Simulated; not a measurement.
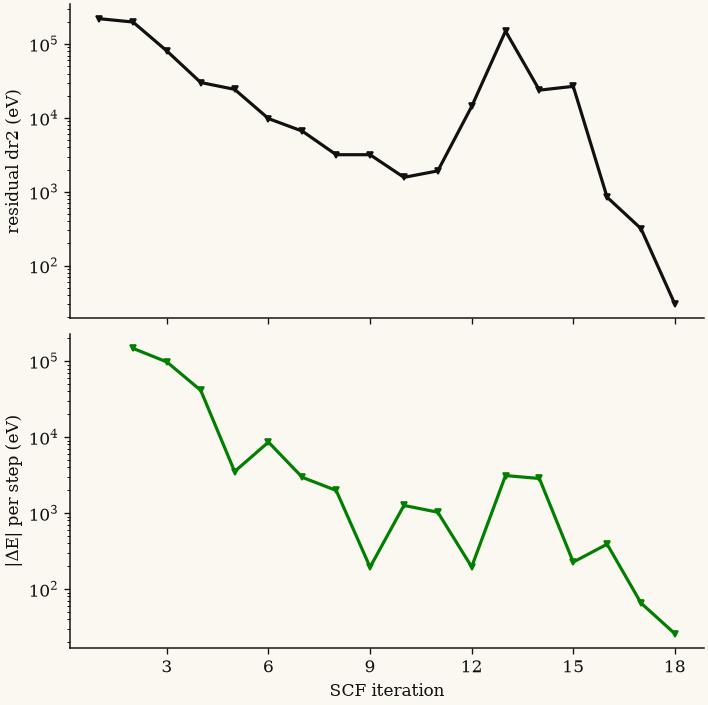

The plot shows the SCF iterations of a calculation: density residual dr2, step-to-step change of the Harris–Foulkes energy. The starting density is a sum of atomic densities corrected by a trained network.

W₄CO (slab, 6 atoms in the cell), run with an electronic-structure code.

```
crystal:
  lattice:
    - [1.98838912, 0.0, 0.0]
    - [0.0, 1.98838912, 0.0]
    - [0.0, 0.0, 18.32301028]
  atoms:
    - { symbol: W, position: [0.5, 0.5, 0.3247283011] }
    - { symbol: W, position: [0.0, 0.0, 0.4014626044] }
    - { symbol: W, position: [0.5, 0.5, 0.4784783762] }
    - { symbol: W, position: [0.0, 0.0, 0.5576657693] }
    - { symbol: C, position: [0.0, 0.5, 0.6227347121] }
    - { symbol: O, position: [0.0, 0.5, 0.6670458588] }
basis:
  ecutwfc: 500
kpoints:
  mp_grid: { grid: [10, 10, 1] }
hamiltonian:
  xc: r2scan
scf:
  occupations: { method: gaussian, width: 0.1 }
  max_iter: 100
output:
  forces: true
  eigenvalues: true
efield:
  axis: 3
  dipole_correction: true
  ramp_width: 0.04
```

Command:
```bash
dft run input.yaml --threads 2 --pin off --max-ram 5120MiB --backend cpu --events-out ev --progress --plain --runs-dir out
```

Question: Did the calculation converge?

Answer: It was still iterating, at step 18, when the time limit ended it. The residual is still falling at the last step (down to 30).

Question: What is the residual at the start and at the end?

Answer: It starts near 2.2 × 10⁵ and ends near 30 eV.

Question: What lies behind the failure?

Answer: The input holds a fault, a lattice far too small: crystal.lattice set to [[1.98838912, 0.0, 0.0], [0.0, 1.98838912, 0.0], [0.0, 0.0, 18.32301028]]. The plot doesn't show it to be the cause; the time allowed was short.

Timing: the run behind this (6 atoms in its input) was stopped at its time limit after 73 s of wall time on 2 threads of Intel Xeon 6975P-C (Granite Rapids), with a peak memory of 0.48 GiB. The host was shared, and the program was a development build.
